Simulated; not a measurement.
# Formation energy and levels of the substitutional impurity Mn_B in BP (F-43m), part 2 of 2

Wanted: the transition levels of a substitutional impurity in BP (F-43m), from a cell of 54 host atoms with 1 B taken out and 1 Mn put in.

Place-levels on r2SCAN runs: charge-transition levels and formation energies with image-charge correction and potential alignment at the atomic sites; PAW set soft_1.

So far: Starting point; What was run first.

## 3. Placing the levels, r2SCAN

A charged cell interacts with its images and the background, and its potential has another zero than the host's. place-levels removes the first by a point-charge model, screened by the static dielectric constant since the ions have relaxed around the charge, and the second by comparing potentials at atoms far from the defect.

The host is a run of the defect-free crystal in the same cutoffs, grids and k-points, so that basis and sampling errors cancel in part in the differences. The host is run in a cell of 2 atoms on a matching mesh. Its band edges are searched through the zone by a band path, so the gap is smaller than, or equal to, that on the mesh. Chemical potentials are energies per atom of B (alpha-rhombohedral (B12)) and Mn (gamma-Mn, layered antiferromagnet), run with the same functional and cutoff.

Contents of levels.point.yaml:

```yaml
host:
  run: host.point.run
states: [qm2.point.run, qm2_M4.point.run, qm2_M2.point.run, qm1_M1.point.run, qm1_M5.point.run, qm1_M3.point.run, q0.point.run, q0_M4.point.run, q0_M2.point.run, qp1_M1.point.run, qp1_M3.point.run]
geometry_from:
  qm2.point.run: qm2.relax.run
  qm2_M4.point.run: qm2_M4.relax.run
  qm2_M2.point.run: qm2_M2.relax.run
  qm1_M1.point.run: qm1_M1.relax.run
  qm1_M5.point.run: qm1_M5.relax.run
  qm1_M3.point.run: qm1_M3.relax.run
  q0.point.run: q0.relax.run
  q0_M4.point.run: q0_M4.relax.run
  q0_M2.point.run: q0_M2.relax.run
  qp1_M1.point.run: qp1_M1.relax.run
  qp1_M3.point.run: qp1_M3.relax.run
  host.point.run: host.relax.run
chemical_potentials:
  B:
    energy: -156.554104
    dataset: <sha256 of the dataset>
  Mn:
    energy: -3903.948704
    dataset: "<sha256 of the dataset>"
epsilon: 9.31
static_epsilon: 9.42
vertical:
  - { from: qm2.point.run, to: qm2.point_neutral.run }
  - { from: qm2_M4.point.run, to: qm2_M4.point_neutral.run }
  - { from: qm2_M2.point.run, to: qm2_M2.point_neutral.run }
  - { from: qm1_M1.point.run, to: qm1_M1.point_neutral.run }
  - { from: qm1_M5.point.run, to: qm1_M5.point_neutral.run }
  - { from: qm1_M3.point.run, to: qm1_M3.point_neutral.run }
  - { from: qp1_M1.point.run, to: qp1_M1.point_neutral.run }
  - { from: qp1_M3.point.run, to: qp1_M3.point_neutral.run }
```

The run is started by

```bash
$ dft place-levels levels.point.yaml -- --threads 4 --pin off --max-ram 7536MiB
```

What it wrote:

```text
[... repeated set-up lines and file paths are left out, and long positions are rounded to six places ...]
(+1/0) 0.114 eV above the valence edge, 1.294 eV under the conduction edge
(0/-1) 1.424 eV above the valence edge (+1.481 eV without the band-filling correction), in the conduction band; not on the lower envelope
(-1/-2) 1.407 eV above the valence edge (+2.210 eV without the band-filling correction), 0.000 eV under the conduction edge; not on the lower envelope
(0/-2) 1.416 eV above the valence edge (+1.846 eV without the band-filling correction), in the conduction band: charges between them are lowest nowhere
formation energy of charge +1: +3.112 eV with the Fermi level at the valence edge
formation energy of charge 0: +3.226 eV with the Fermi level at the valence edge
formation energy of charge -1: +4.650 eV with the Fermi level at the valence edge
formation energy of charge -2: +6.057 eV with the Fermi level at the valence edge
vertical -2 to 0: no energy, since no alignment is typed
  the change from vertical[0].from (qm2.point.run) to vertical[0].to (qm2.point_neutral.run): by its potential at epsilon 9.31 it stands at 0.621 0.287 0.620, with an rms radius of about 2.8 Å (1.6 1.6 1.6 Å across the planes of the cell's vectors); [...]
vertical -2 to 0: no energy, since no alignment is typed
  the change from vertical[1].from (qm2_M4.point.run) to vertical[1].to (qm2_M4.point_neutral.run): by its potential at epsilon 9.31 it stands at 0.614 0.281 0.614, with an rms radius of about 3.1 Å (1.8 1.8 1.8 Å across the planes of the cell's vectors); [...]
vertical -2 to 0: no energy, since no alignment is typed
  the change from vertical[2].from (qm2_M2.point.run) to vertical[2].to (qm2_M2.point_neutral.run): by its spins about the atoms it stands at 0.656 0.323 0.655, with an rms radius of about 2.1 Å (1.2 1.2 1.2 Å across the planes of the cell's vectors); [...]
vertical -1 to 0: no energy, since no alignment is typed
  the change from vertical[3].from (qm1_M1.point.run) to vertical[3].to (qm1_M1.point_neutral.run): by its potential at epsilon 9.31 it stands at 0.626 0.294 0.626, with an rms radius of about 2.2 Å (1.3 1.3 1.3 Å across the planes of the cell's vectors); [...]
vertical -1 to 0: no energy, since no alignment is typed
  the change from vertical[4].from (qm1_M5.point.run) to vertical[4].to (qm1_M5.point_neutral.run): by its potential at epsilon 9.31 it stands at 0.580 0.247 0.582, with an rms radius of about 2.9 Å (1.7 1.7 1.7 Å across the planes of the cell's vectors); [...]
vertical -1 to 0: no energy, since no alignment is typed
  the change from vertical[5].from (qm1_M3.point.run) to vertical[5].to (qm1_M3.point_neutral.run): by its potential at epsilon 9.31 it stands at 0.619 0.273 0.626, with an rms radius of about 2.3 Å (1.2 1.6 1.1 Å across the planes of the cell's vectors); [...]
vertical +1 to 0: no energy, since no alignment is typed
  the change from vertical[6].from (qp1_M1.point.run) to vertical[6].to (qp1_M1.point_neutral.run): by its potential at epsilon 9.31 it stands at 0.635 0.303 0.637, with an rms radius of about 1.8 Å (1.0 1.0 1.0 Å across the planes of the cell's vectors); [...]
vertical +1 to 0: no energy, since no alignment is typed
  the change from vertical[7].from (qp1_M3.point.run) to vertical[7].to (qp1_M3.point_neutral.run): by its potential at epsilon 9.31 it stands at 0.647 0.314 0.648, with an rms radius of about 1.3 Å (0.7 0.7 0.7 Å across the planes of the cell's vectors); [...]
  edges by r2scan, gap 1.407 eV; the host is sampled to repeats of 19.25 Å
  the defect's cells are sampled to repeats of 19.25 Å, like sampling
  charge +1: -28504.1024 eV with its correction of +0.425 eV, at epsilon 9.42, aligned at sites: +0.1671 eV, mean over 19 atomic sites at or beyond 4.81 Å from the defect at [0.6667, 0.3333, 0.6667], with +0.000000 for the charge's moments and without [...]
  charge 0: +0.000 eV for its dipole among its images, +0.000 omitted
  charge -1: -28484.0484 eV with its correction of +0.028 eV, at epsilon 9.42, aligned at sites: +0.2296 eV, mean over 19 atomic sites at or beyond 4.81 Å from the defect at [0.6667, 0.3333, 0.6667], with +0.000000 for the charge's moments and without [...]
  charge -2: -28472.6094 eV with its correction of +0.433 eV, at epsilon 9.42, aligned at sites: +0.2987 eV, mean over 19 atomic sites at or beyond 4.81 Å from the defect at [0.6667, 0.3333, 0.6667], with +0.000000 for the charge's moments and without [...]
  charge +1: states[9] (qp1_M1.point.run) stands 0.128 eV higher, with a moment of 1.00 μB against 3.00
  charge 0: states[7] (q0_M4.point.run) stands 0.401 eV higher, with a moment of 4.00 μB against 0.00
  charge 0: states[8] (q0_M2.point.run) stands 0.458 eV higher, with a moment of 2.00 μB against 0.00
  charge -1: states[4] (qm1_M5.point.run) stands 0.127 eV higher, with a moment of 5.00 μB against 1.00
  charge -1: states[5] (qm1_M3.point.run) stands 0.378 eV higher, with a moment of 3.00 μB against 1.00
  charge -2: states[2] (qm2_M2.point.run) stands 0.076 eV higher, with a moment of 2.00 μB against 0.00
  charge -2: states[1] (qm2_M4.point.run) stands 0.113 eV higher, with a moment of 4.00 μB against 0.00
  of states[10] (qp1_M3.point.run): its alignment with the host at atomic sites is doubtful: the mean over the far sites moves by -0.0909 eV from their farther parts to their nearer, more than 0.05 eV. [...]
  of states[3] (qm1_M1.point.run): a band-filling correction moves a carrier to the host's band edge, which changes its energy by -0.058 eV; [...]
  of states[0] (qm2.point.run): it parts from the run at its places by a charge that spreads by about 1.6 Å along one vector (1.4 Å or more is wide), by its potential at epsilon 9.31, taken for that of held ions (one typed too small widens it), where the cell [...]
  of states[9] (qp1_M1.point.run): its alignment with the host at atomic sites is doubtful: the mean over the far sites moves by -0.1076 eV from their farther parts to their nearer, more than 0.05 eV. [...]
  of states[7] (q0_M4.point.run): band_overlap_at_count; stability_check_not_made; of the run under geometry_from: band_overlap_at_count
  of states[8] (q0_M2.point.run): its moments are held at its close (magnetization.spin_locking), by a field of 0.034 eV a Bohr magneton, and its energy and levels are of the state that this holds: a run that lets them go can end lower; [...]
  of states[4] (qm1_M5.point.run): it parts from the run at its places by a charge that spreads by about 1.7 Å along one vector (1.4 Å or more is wide), by its potential at epsilon 9.31, taken for that of held ions (one typed too small widens it), where the [...]
  of states[5] (qm1_M3.point.run): it parts from the run at its places by a charge that spreads by about 1.6 Å along one vector (1.4 Å or more is wide), by its potential at epsilon 9.31, taken for that of held ions (one typed too small widens it), where the [...]
  of states[2] (qm2_M2.point.run): it parts from the run that its charge is read beside by 2 carriers, of which the mean alone is read, by the spins about the atoms: that is narrow, but one of them can be a band state's beside narrower ones, where a level is [...]
  of states[1] (qm2_M4.point.run): it parts from the run at its places by a charge that spreads by about 1.8 Å along one vector (1.4 Å or more is wide), by its potential at epsilon 9.31, taken for that of held ions (one typed too small widens it), where the [...]
  of vertical[0].from (qm2.point.run): it parts from the run at its places by a charge that spreads by about 1.6 Å along one vector (1.4 Å or more is wide), by its potential at epsilon 9.31, taken for that of held ions (one typed too small widens it), where [...]
  of vertical[1].from (qm2_M4.point.run): stability_check_not_made; [...]
  of vertical[2].from (qm2_M2.point.run): its moments are held at its close (magnetization.spin_locking), by a field of 0.018 eV a Bohr magneton, and its energy and levels are of the state that this holds: a run that lets them go can end lower; [...]
  of vertical[3].from (qm1_M1.point.run): stability_check_not_made
  of vertical[4].from (qm1_M5.point.run): stability_check_not_made; [...]
  of vertical[5].from (qm1_M3.point.run): its moments are held at its close (magnetization.spin_locking), by a field of 0.099 eV a Bohr magneton, and its energy and levels are of the state that this holds: a run that lets them go can end lower; [...]
  of vertical[6].from (qp1_M1.point.run): stability_check_not_made
  of vertical[7].from (qp1_M3.point.run): stability_check_not_made
```

It took 1.3 s on 4 threads of Arm Neoverse V1, shared host.

Levels between the charges placed, in eV above the valence top:

|  | gap (eV) | (+1/0) | (0/−1) | (−1/−2) |
| --- | --- | --- | --- | --- |
| r2SCAN | 1.41 | 0.11 | 1.42 | 1.41 |

Corrections by state:

```csv
charge,moment (μB),image terms and alignment (eV),band filling (eV),ε used,"over the lowest of its charge, as the program ranks them, band filling apart (eV)"
+1,3.0,0.425,-,9.42,0.000
0,0.0,0.000,-,-,0.000
−1,1.0,0.028,-0.058,9.42,0.000
−2,0.0,0.433,-0.860,9.42,0.000
+1,1.0,0.414,-,9.42,0.128
0,4.0,0.000,-,-,0.401
0,2.0,0.000,-,-,0.458
−1,5.0,-0.010,-,9.42,0.127
−1,3.0,0.013,-,9.42,0.378
−2,2.0,0.462,-,9.42,0.076
−2,4.0,0.391,-,9.42,0.113
```

The charged structures listed were also run neutral, and place-levels reads from each pair, by the potential or the spins, how wide the charge is by which they differ; that can be the carrier of either run.

| charge | rms radius (Å) | spread where it is widest against the cell (Å) | wide from (Å) | reading |
| --- | --- | --- | --- | --- |
| +1 | 1.3 | 0.75 | 1.36 | narrow |
| −1 | 2.2 | 1.30 | 1.36 | narrow |
| −2 | 2.8 | 1.64 | 1.36 | wide |

The neutral runs of these pairs need not share the spin of the lowest neutral state, and very wide values only mean spread over the cell.

From the program's caveats on the states, each cut to its opening words:

- charge +1 (3 μB): its alignment with the host at atomic sites is doubtful: the mean over the far sites moves by -0.0909 eV from their farther parts to their nearer, more than [...]
- charge +1 (3 μB), −1 (1 μB), +1 (1 μB), 0 (4 μB), 0 (2 μB), −1 (5 μB), −1 (3 μB), −2 (2 μB), −2 (4 μB): flagged: stability check not made
- charge −1 (1 μB): a band-filling correction moves a carrier to the host's band edge, which changes its energy by -0.058 eV
- charge −1 (1 μB): its alignment with the host at atomic sites is doubtful: the mean over the far sites moves by +0.1072 eV from their farther parts to their nearer, more than [...]
- charge −2, −1 (3 μB): it parts from the run at its places by a charge that spreads by about 1.6 Å along one vector (1.4 Å or more is wide), by its potential at epsilon 9.31, taken [...]
- charge −2: a band-filling correction moves a carrier to the host's band edge, which changes its energy by -0.860 eV
- charge −2: its alignment with the host at atomic sites is doubtful: the mean over the far sites moves by +0.1459 eV from their farther parts to their nearer, more than [...]
- charge +1 (1 μB): its alignment with the host at atomic sites is doubtful: the mean over the far sites moves by -0.1076 eV from their farther parts to their nearer, more than [...]
- charge 0 (4 μB), −1 (3 μB): filled levels lie above empty ones at the fixed electron count
- charge 0 (2 μB): its moments are held at its close (magnetization.spin_locking), by a field of 0.034 eV a Bohr magneton, and its energy and levels are of the state that this [...]
- charge −1 (5 μB): it parts from the run at its places by a charge that spreads by about 1.7 Å along one vector (1.4 Å or more is wide), by its potential at epsilon 9.31, taken [...]
- charge −1 (5 μB): its alignment with the host at atomic sites is doubtful: the mean over the far sites moves by +0.1778 eV from their farther parts to their nearer, more than [...]
- charge −1 (3 μB): its alignment with the host at atomic sites is doubtful: the mean over the far sites moves by +0.1300 eV from their farther parts to their nearer, more than [...]
- charge −1 (3 μB): its moments are held at its close (magnetization.spin_locking), by a field of 0.099 eV a Bohr magneton, and its energy and levels are of the state that this [...]

Chemical potentials of the elements' reference phases, run alike. Formation energy by charge state (elemental references; gap 1.41 eV):

```csv
charge,at valence top (eV),at conduction bottom (eV),correction included (eV)
+1,3.11,4.52,0.42
0,3.23,3.23,0.00
−1,4.65,3.24,-0.03
−2,6.06,3.24,-0.43
```

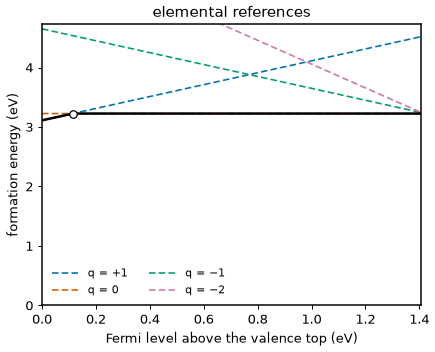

Formation energy against Fermi level; the thick line follows the lowest charge state and circles mark the transition levels.

## 4. Summary of results

- gap of the host: 1.41 eV (r2SCAN)
- level (plus 1/0): 0.11 eV above the valence top
- level (0/minus 1): 1.42 eV above the valence top, past the conduction bottom, not a change between lowest states (1.48 eV above the valence top without the band-filling term)
- level (minus 1/minus 2): 1.41 eV above the valence top, at the conduction bottom, not a change between lowest states (2.21 eV above the valence top without the band-filling term)
- lowest of the charges placed, just above the valence top (0.02 eV): +1
- lowest of the charges placed, just below the conduction bottom (0.02 eV): 0
- lowest formation energy at mid-gap of the charges run, elemental references: 3.23 eV

In words: Of the charges placed (−2, −1, 0 and +1), the lowest changes at 0.11 eV (+1/0) above the valence top, in a gap of 1.41 eV. (+1/0) lies nearer to a band edge than the share of the finite-size correction in it (0.42 eV), and that correction holds for a localised charge alone. (+1/0) lies 0.11 eV from a band edge, less than the doubt on such levels. Charges above +1 were not placed, so these runs say nothing of levels that involve them. States placed: +1 at 3 μB and 1 μB; 0 at 0 μB, 4 μB and 2 μB; −1 at 1 μB, 5 μB and 3 μB; −2 at 0 μB, 2 μB and 4 μB. Other spin states or structures, where not listed, weren't placed. The program finds carriers beyond a band edge of the host and adds a band-filling term at charge −2 (-0.86 eV) and −1 (-0.06 eV); steps to such a charge show no bound level, and a defect level inside a band would be read the same way. Mn is taken at its element; compounds, which aren't counted here, bound the chemical potentials and would shift these formation energies. The program doubts the alignment of potentials for at least one state, a sign that the cell is small. Keep in mind: r2SCAN makes the gap too small and tends to spread out bound carriers.

[Logs are printed without paths, hosts, clocks, repeated set-up lines and the standing remarks that a program may print on its own settings, such as how far it seeks lower states.]

[Hosts, paths, dates, database ids (printed as entryN), source tags and the programs' standing remarks are cut or masked in the printed files.]

[Where a table of states has a column of steps, it counts the stored structures, which are thinned; the runs took as many ionic steps or more.]

[A defect's name tells the site on which it was built; relaxed atoms can leave that site.]

[For some hosts the program warned that the k-mesh of the response run may be too coarse for force constants and the static dielectric constant; such warnings are not shown here.]
